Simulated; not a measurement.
# How the atoms sit in B

B (space group C2/m, No. 12), with a = 11.168 Å, b = 2.909 Å, c = 3.163 Å and β = 105.7°. The picture shows the structure after relaxing cell and atoms with LDA.

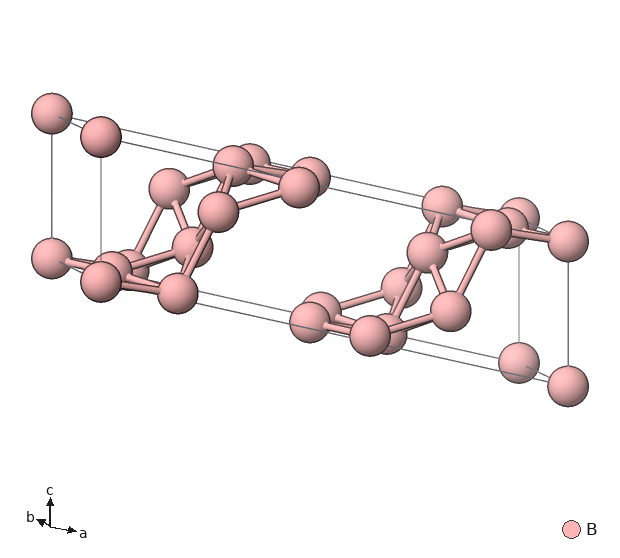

The frame is the conventional cell.

Of the 14 B atoms in the cell, 8 have seven B neighbours, 1.73–1.95 Å away. The other 6 have six B neighbours, 1.65–1.90 Å away. The bonds link all atoms into one three-dimensional net.

With 14 formula units in a cell of 98.9 Å³ the density is 2.54 g/cm³. The structure is taken as given: this run doesn't tell whether it is the form that the compound takes at room conditions.

The underlying crystal structure is not the ambient form of B, or its cell was measured under non-ambient conditions.

The run (cell relaxation, LDA, B, 7 atoms, k-mesh 12×12×10, cutoff 420 eV) took 16 s on 4 threads of Arm Neoverse V1, shared host.
